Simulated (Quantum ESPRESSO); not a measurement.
# CoSi: band-structure run (part 1 of 3)

System: CoSi (P2₁3, 8 atoms in the cell).
Method: Kohn-Sham DFT of a periodic cell, LDA, GBRV 1.5 LDA, spin-polarised (Quantum ESPRESSO 7.5).

The structure derives from an entry of the Crystallography Open Database.

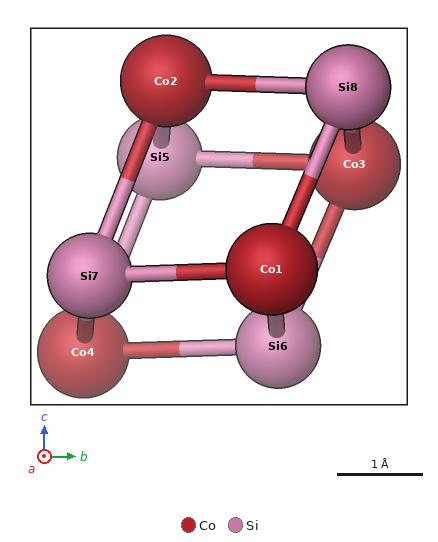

Fig. 1: The input geometry (ball-and-stick view of the cell of the calculation, along the a axis; atoms are numbered from 1 in the order of the input). An atom can appear more than once, as a periodic image. Near neighbours in the periodic cell (some may lie outside the picture): Co has 7 Si at 2.28 to 2.47 Å; Si has 7 Co at 2.28 to 2.47 Å.

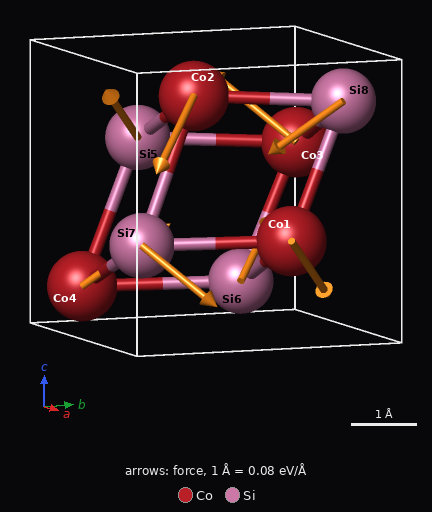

Fig. 2: Forces on the atoms as orange arrows (ball-and-stick view of the cell of the calculation, seen slightly off an axis; atoms are numbered from 1 in the order of the input). The largest act on all 4 Co atoms (0.15 eV/Å); all 4 Si atoms (0.13 eV/Å). The geometry is not a stationary point of this energy.

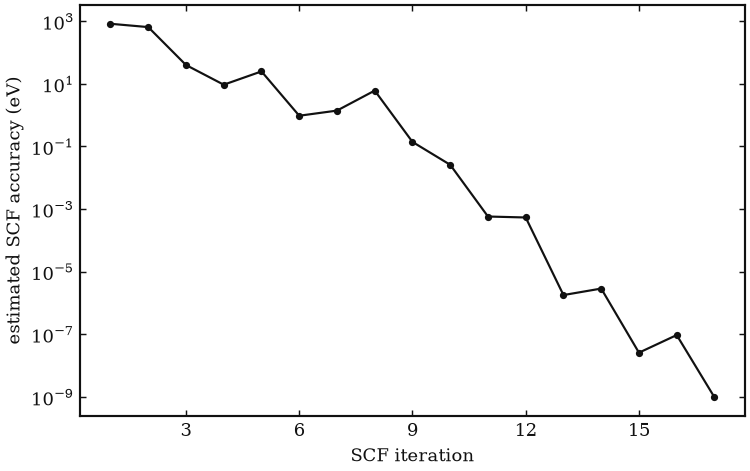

Fig. 3: Convergence of the self-consistent field: estimated SCF accuracy against the iteration. The field takes 17 iterations in all.

The input that produced these results follows, with the program's output.

Input file:
```
&CONTROL
  calculation = 'scf'
  prefix = 'pwscf'
  outdir = './tmp'
  pseudo_dir = './pseudo'
  tprnfor = .true.
  tstress = .true.
  disk_io = 'low'
/
&SYSTEM
  ibrav = 0
  nat = 8
  ntyp = 2
  ecutwfc = 56
  ecutrho = 448
  nbnd = 58
  occupations = 'smearing'
  smearing = 'fd'
  degauss = 0.00367493
  nspin = 2
  starting_magnetization(1) = 0.1176
  starting_magnetization(2) = 0
/
&ELECTRONS
  conv_thr = 1.6d-09
  electron_maxstep = 120
  mixing_beta = 0.3
/
ATOMIC_SPECIES
Co    58.9332 co_lda_v1.2.uspp.F.UPF
Si    28.0850 si_lda_v1.uspp.F.UPF
CELL_PARAMETERS angstrom
   4.4380000000    0.0000000000    0.0000000000
   0.0000000000    4.4380000000    0.0000000000
   0.0000000000    0.0000000000    4.4380000000
ATOMIC_POSITIONS crystal
Co     0.8600000000    0.6400000000    0.3600000000
Co     0.6400000000    0.3600000000    0.8600000000
Co     0.3600000000    0.8600000000    0.6400000000
Co     0.1400000000    0.1400000000    0.1400000000
Si     0.1570000000    0.3430000000    0.6570000000
Si     0.3430000000    0.6570000000    0.1570000000
Si     0.6570000000    0.1570000000    0.3430000000
Si     0.8430000000    0.8430000000    0.8430000000
K_POINTS automatic
6 6 6 0 0 0
```

File bands.in:
```
&CONTROL
  calculation = 'bands'
  prefix = 'pwscf'
  outdir = './tmp'
  pseudo_dir = './pseudo'
  disk_io = 'low'
  verbosity = 'high'
/
&SYSTEM
  ibrav = 0
  nat = 8
  ntyp = 2
  ecutwfc = 56
  ecutrho = 448
  nbnd = 58
  occupations = 'smearing'
  smearing = 'fd'
  degauss = 0.00367493
  nspin = 2
  starting_magnetization(1) = 0.1176
  starting_magnetization(2) = 0
/
&ELECTRONS
  conv_thr = 1d-08
  electron_maxstep = 120
  mixing_beta = 0.3
  diago_full_acc = .true.
  startingwfc = 'random'
/
ATOMIC_SPECIES
Co    58.9332 co_lda_v1.2.uspp.F.UPF
Si    28.0850 si_lda_v1.uspp.F.UPF
CELL_PARAMETERS angstrom
   4.4380000000    0.0000000000    0.0000000000
   0.0000000000    4.4380000000    0.0000000000
   0.0000000000    0.0000000000    4.4380000000
ATOMIC_POSITIONS crystal
Co     0.8600000000    0.6400000000    0.3600000000
Co     0.6400000000    0.3600000000    0.8600000000
Co     0.3600000000    0.8600000000    0.6400000000
Co     0.1400000000    0.1400000000    0.1400000000
Si     0.1570000000    0.3430000000    0.6570000000
Si     0.3430000000    0.6570000000    0.1570000000
Si     0.6570000000    0.1570000000    0.3430000000
Si     0.8430000000    0.8430000000    0.8430000000
K_POINTS crystal
60
 0.0000000000  0.0000000000  0.0000000000 1
 0.0000000000  0.0714285714  0.0000000000 1
 0.0000000000  0.1428571429  0.0000000000 1
 0.0000000000  0.2142857143  0.0000000000 1
 0.0000000000  0.2857142857  0.0000000000 1
 0.0000000000  0.3571428571  0.0000000000 1
 0.0000000000  0.4285714286  0.0000000000 1
 0.0000000000  0.5000000000  0.0000000000 1
 0.0714285714  0.5000000000  0.0000000000 1
 0.1428571429  0.5000000000  0.0000000000 1
 0.2142857143  0.5000000000  0.0000000000 1
 0.2857142857  0.5000000000  0.0000000000 1
 0.3571428571  0.5000000000  0.0000000000 1
 0.4285714286  0.5000000000  0.0000000000 1
 0.5000000000  0.5000000000  0.0000000000 1
 0.4545454545  0.4545454545  0.0000000000 1
 0.4090909091  0.4090909091  0.0000000000 1
 0.3636363636  0.3636363636  0.0000000000 1
 0.3181818182  0.3181818182  0.0000000000 1
 0.2727272727  0.2727272727  0.0000000000 1
 0.2272727273  0.2272727273  0.0000000000 1
 0.1818181818  0.1818181818  0.0000000000 1
 0.1363636364  0.1363636364  0.0000000000 1
 0.0909090909  0.0909090909  0.0000000000 1
 0.0454545455  0.0454545455  0.0000000000 1
 0.0000000000  0.0000000000  0.0000000000 1
 0.0357142857  0.0357142857  0.0357142857 1
 0.0714285714  0.0714285714  0.0714285714 1
 0.1071428571  0.1071428571  0.1071428571 1
 0.1428571429  0.1428571429  0.1428571429 1
 0.1785714286  0.1785714286  0.1785714286 1
 0.2142857143  0.2142857143  0.2142857143 1
 0.2500000000  0.2500000000  0.2500000000 1
 0.2857142857  0.2857142857  0.2857142857 1
 0.3214285714  0.3214285714  0.3214285714 1
 0.3571428571  0.3571428571  0.3571428571 1
 0.3928571429  0.3928571429  0.3928571429 1
 0.4285714286  0.4285714286  0.4285714286 1
 0.4642857143  0.4642857143  0.4642857143 1
 0.5000000000  0.5000000000  0.5000000000 1
 0.4545454545  0.5000000000  0.4545454545 1
 0.4090909091  0.5000000000  0.4090909091 1
 0.3636363636  0.5000000000  0.3636363636 1
 0.3181818182  0.5000000000  0.3181818182 1
 0.2727272727  0.5000000000  0.2727272727 1
 0.2272727273  0.5000000000  0.2272727273 1
 0.1818181818  0.5000000000  0.1818181818 1
 0.1363636364  0.5000000000  0.1363636364 1
 0.0909090909  0.5000000000  0.0909090909 1
 0.0454545455  0.5000000000  0.0454545455 1
 0.0000000000  0.5000000000  0.0000000000 1
 0.5000000000  0.5000000000  0.0000000000 1
 0.5000000000  0.5000000000  0.0625000000 1
 0.5000000000  0.5000000000  0.1250000000 1
 0.5000000000  0.5000000000  0.1875000000 1
 0.5000000000  0.5000000000  0.2500000000 1
 0.5000000000  0.5000000000  0.3125000000 1
 0.5000000000  0.5000000000  0.3750000000 1
 0.5000000000  0.5000000000  0.4375000000 1
 0.5000000000  0.5000000000  0.5000000000 1
```

Launched with:
```bash
OMP_NUM_THREADS=1 mpirun -n 2 pw.x -nk 2 -in pw.in > pw.out
OMP_NUM_THREADS=1 mpirun -n 2 pw.x -nk 2 -in bands.in > bands.out
```

Output:
```
This program is part of the open-source Quantum ESPRESSO suite
     for quantum simulation of materials; please cite
         "P. Giannozzi et al., J. Phys.:Condens. Matter 21 395502 (2009);
         "P. Giannozzi et al., J. Phys.:Condens. Matter 29 465901 (2017);
         "P. Giannozzi et al., J. Chem. Phys. 152 154105 (2020);
          URL
     in publications or presentations arising from this work. More details at

     Message from routine setup:
     using ibrav=0 with symmetry is DISCOURAGED, use correct ibrav instead

     K-points division:     npool     =       2
     Subspace diagonalization in iterative solution of the eigenvalue problem:
     a serial algorithm will be used

     G-vector sticks info
     --------------------
     sticks:   dense  smooth     PW     G-vecs:    dense   smooth      PW
     Sum        2509    1245    373                94533    33371    5377

     Using Slab Decomposition

     bravais-lattice index     =            0
     lattice parameter (alat)  =       8.3866  a.u.
     unit-cell volume          =     589.8730 (a.u.)^3
     number of atoms/cell      =            8
     number of atomic types    =            2
     number of electrons       =        84.00
     number of Kohn-Sham states=           58
     kinetic-energy cutoff     =      56.0000  Ry
     charge density cutoff     =     448.0000  Ry
     scf convergence threshold =      1.6E-09
     mixing beta               =       0.3000
     number of iterations used =            8  plain     mixing
     Exchange-correlation= SLA  PZ   NOGX NOGC
                           (   1   1   0   0   0   0   0)

     celldm(1)=   8.386605  celldm(2)=   0.000000  celldm(3)=   0.000000
     celldm(4)=   0.000000  celldm(5)=   0.000000  celldm(6)=   0.000000

     crystal axes: (cart. coord. in units of alat)
               a(1) = (   1.000000   0.000000   0.000000 )
               a(2) = (   0.000000   1.000000   0.000000 )
               a(3) = (   0.000000   0.000000   1.000000 )

     reciprocal axes: (cart. coord. in units 2 pi/alat)
               b(1) = (  1.000000  0.000000  0.000000 )
               b(2) = (  0.000000  1.000000  0.000000 )
               b(3) = (  0.000000  0.000000  1.000000 )

     PseudoPot. # 1 for Co read from file:
     co_lda_v1.2.uspp.F.UPF
     Pseudo is Ultrasoft + core correction, Zval = 17.0
     Generated by new atomic code, or converted to UPF format
     Using radial grid of  863 points,  6 beta functions with:
                l(1) =   0
                l(2) =   0
                l(3) =   1
                l(4) =   1
                l(5) =   2
                l(6) =   2
     Q(r) pseudized with  8 coefficients,  rinner =    1.200   1.200   1.200
                                                       1.200   1.200

     PseudoPot. # 2 for Si read from file:
     si_lda_v1.uspp.F.UPF
     Pseudo is Ultrasoft + core correction, Zval =  4.0
     Generated by new atomic code, or converted to UPF format
     Using radial grid of  899 points,  6 beta functions with:
                l(1) =   0
                l(2) =   0
                l(3) =   1
                l(4) =   1
                l(5) =   2
                l(6) =   2
     Q(r) pseudized with  8 coefficients,  rinner =    0.900   0.900   0.900
                                                       0.900   0.900

     atomic species   valence    mass     pseudopotential
     Co               17.00    58.93320     Co( 1.00)
     Si                4.00    28.08500     Si( 1.00)

     Starting magnetic structure
     atomic species   magnetization
     Co              0.118
     Si              0.000

     12 Sym. Ops. (no inversion) found ( 9 have fractional translation)

   Cartesian axes

     site n.     atom                  positions (alat units)
         1        Co     tau(   1) = (   0.8600000   0.6400000   0.3600000  )
         2        Co     tau(   2) = (   0.6400000   0.3600000   0.8600000  )
         3        Co     tau(   3) = (   0.3600000   0.8600000   0.6400000  )
         4        Co     tau(   4) = (   0.1400000   0.1400000   0.1400000  )
         5        Si     tau(   5) = (   0.1570000   0.3430000   0.6570000  )
         6        Si     tau(   6) = (   0.3430000   0.6570000   0.1570000  )
         7        Si     tau(   7) = (   0.6570000   0.1570000   0.3430000  )
         8        Si     tau(   8) = (   0.8430000   0.8430000   0.8430000  )

     number of k points=    24  Fermi-Dirac smearing, width (Ry)=  0.0037
                       cart. coord. in units 2pi/alat
        k(    1) = (   0.0000000   0.0000000   0.0000000), wk =   0.0046296
        k(    2) = (   0.0000000   0.0000000   0.1666667), wk =   0.0277778
        k(    3) = (   0.0000000   0.0000000   0.3333333), wk =   0.0277778
        k(    4) = (   0.0000000   0.0000000  -0.5000000), wk =   0.0138889
        k(    5) = (   0.0000000   0.1666667   0.1666667), wk =   0.0555556
        k(    6) = (   0.0000000   0.1666667   0.3333333), wk =   0.0555556
        k(    7) = (   0.0000000   0.1666667  -0.5000000), wk =   0.0277778
        k(    8) = (   0.0000000   0.3333333   0.3333333), wk =   0.0555556
        k(    9) = (   0.0000000   0.3333333  -0.5000000), wk =   0.0277778
        k(   10) = (   0.0000000  -0.5000000  -0.5000000), wk =   0.0138889
        k(   11) = (   0.1666667   0.1666667   0.1666667), wk =   0.0370370
        k(   12) = (   0.1666667   0.1666667   0.3333333), wk =   0.1111111
        k(   13) = (   0.1666667   0.1666667  -0.5000000), wk =   0.0555556
        k(   14) = (   0.1666667   0.3333333   0.3333333), wk =   0.1111111
        k(   15) = (   0.1666667   0.3333333  -0.5000000), wk =   0.0555556
        k(   16) = (   0.1666667  -0.5000000  -0.5000000), wk =   0.0277778
        k(   17) = (   0.3333333   0.3333333   0.3333333), wk =   0.0370370
        k(   18) = (   0.3333333   0.3333333  -0.5000000), wk =   0.0555556
        k(   19) = (   0.3333333  -0.5000000  -0.5000000), wk =   0.0277778
        k(   20) = (  -0.5000000  -0.5000000  -0.5000000), wk =   0.0046296
        k(   21) = (   0.0000000   0.3333333   0.1666667), wk =   0.0555556
        k(   22) = (   0.0000000  -0.5000000   0.1666667), wk =   0.0277778
        k(   23) = (   0.0000000  -0.5000000   0.3333333), wk =   0.0277778
        k(   24) = (  -0.1666667  -0.5000000   0.3333333), wk =   0.0555556

     Dense  grid:    94533 G-vectors     FFT dimensions: (  60,  60,  60)

     Smooth grid:    33371 G-vectors     FFT dimensions: (  40,  40,  40)

     Check: negative core charge=   -0.000017
     Generating pointlists ...
     new r_m :   0.2122 (alat units)  1.7796 (a.u.) for type    1
     new r_m :   0.2122 (alat units)  1.7796 (a.u.) for type    2

     Initial potential from superposition of free atoms

     starting charge      79.9976, renormalised to      84.0000
     Starting wfcs are   68 randomized atomic wfcs

     Self-consistent Calculation

     iteration #  1     ecut=    56.00 Ry     beta= 0.30
     Davidson diagonalization with overlap
     ethr =  1.00E-02,  avg # of iterations =  4.1

     total energy              =   -1211.12642606 Ry
     estimated scf accuracy    <      60.86254745 Ry

     total magnetization       =     2.32 Bohr mag/cell
     absolute magnetization    =     2.95 Bohr mag/cell

     iteration #  2     ecut=    56.00 Ry     beta= 0.30
     Davidson diagonalization with overlap
     ethr =  1.00E-02,  avg # of iterations =  3.0

     total energy              =   -1229.14624392 Ry
     estimated scf accuracy    <      47.41907985 Ry

     total magnetization       =     0.16 Bohr mag/cell
     absolute magnetization    =     0.55 Bohr mag/cell

     iteration #  3     ecut=    56.00 Ry     beta= 0.30
     Davidson diagonalization with overlap
     ethr =  1.00E-02,  avg # of iterations =  2.0

     total energy              =   -1232.27078235 Ry
     estimated scf accuracy    <       2.92103943 Ry

     total magnetization       =     0.79 Bohr mag/cell
     absolute magnetization    =     1.97 Bohr mag/cell

     iteration #  4     ecut=    56.00 Ry     beta= 0.30
     Davidson diagonalization with overlap
     ethr =  3.48E-03,  avg # of iterations =  1.0

     total energy              =   -1232.38586310 Ry
     estimated scf accuracy    <       0.69267082 Ry

     total magnetization       =     1.04 Bohr mag/cell
     absolute magnetization    =     2.16 Bohr mag/cell

     iteration #  5     ecut=    56.00 Ry     beta= 0.30
     Davidson diagonalization with overlap
     ethr =  8.25E-04,  avg # of iterations =  2.6

     total energy              =   -1232.10888337 Ry
     estimated scf accuracy    <       1.80420808 Ry

     total magnetization       =     0.45 Bohr mag/cell
     absolute magnetization    =     1.21 Bohr mag/cell

     iteration #  6     ecut=    56.00 Ry     beta= 0.30
     Davidson diagonalization with overlap
     ethr =  8.25E-04,  avg # of iterations =  2.0

     total energy              =   -1232.32345301 Ry
     estimated scf accuracy    <       0.07046600 Ry

     total magnetization       =     0.40 Bohr mag/cell
     absolute magnetization    =     1.10 Bohr mag/cell

     iteration #  7     ecut=    56.00 Ry     beta= 0.30
     Davidson diagonalization with overlap
     ethr =  8.39E-05,  avg # of iterations =  4.0

     total energy              =   -1232.27263376 Ry
     estimated scf accuracy    <       0.09949450 Ry

     total magnetization       =     0.10 Bohr mag/cell
     absolute magnetization    =     0.42 Bohr mag/cell

     iteration #  8     ecut=    56.00 Ry     beta= 0.30
     Davidson diagonalization with overlap
     ethr =  8.39E-05,  avg # of iterations =  2.4

     total energy              =   -1232.25697870 Ry
     estimated scf accuracy    <       0.44486824 Ry

     total magnetization       =     0.05 Bohr mag/cell
     absolute magnetization    =     0.22 Bohr mag/cell

     iteration #  9     ecut=    56.00 Ry     beta= 0.30
     Davidson diagonalization with overlap
     ethr =  8.39E-05,  avg # of iterations =  2.1

     total energy              =   -1232.31977117 Ry
     estimated scf accuracy    <       0.01010866 Ry

     total magnetization       =     0.02 Bohr mag/cell
     absolute magnetization    =     0.09 Bohr mag/cell

     iteration # 10     ecut=    56.00 Ry     beta= 0.30
     Davidson diagonalization with overlap
     ethr =  1.20E-05,  avg # of iterations =  1.9

     total energy              =   -1232.31991760 Ry
     estimated scf accuracy    <       0.00188013 Ry

     total magnetization       =     0.01 Bohr mag/cell
     absolute magnetization    =     0.06 Bohr mag/cell

     iteration # 11     ecut=    56.00 Ry     beta= 0.30
     Davidson diagonalization with overlap
     ethr =  2.24E-06,  avg # of iterations =  4.1

     total energy              =   -1232.32008041 Ry
     estimated scf accuracy    <       0.00004261 Ry

     total magnetization       =     0.00 Bohr mag/cell
     absolute magnetization    =     0.02 Bohr mag/cell

     iteration # 12     ecut=    56.00 Ry     beta= 0.30
     Davidson diagonalization with overlap
     ethr =  5.07E-08,  avg # of iterations =  3.2
```

The LDA band structure behind this (8 atoms in its input) needed 9.8 min (wall time) on 2 MPI ranks of Arm Neoverse V1. The host was shared, so the time is rough.
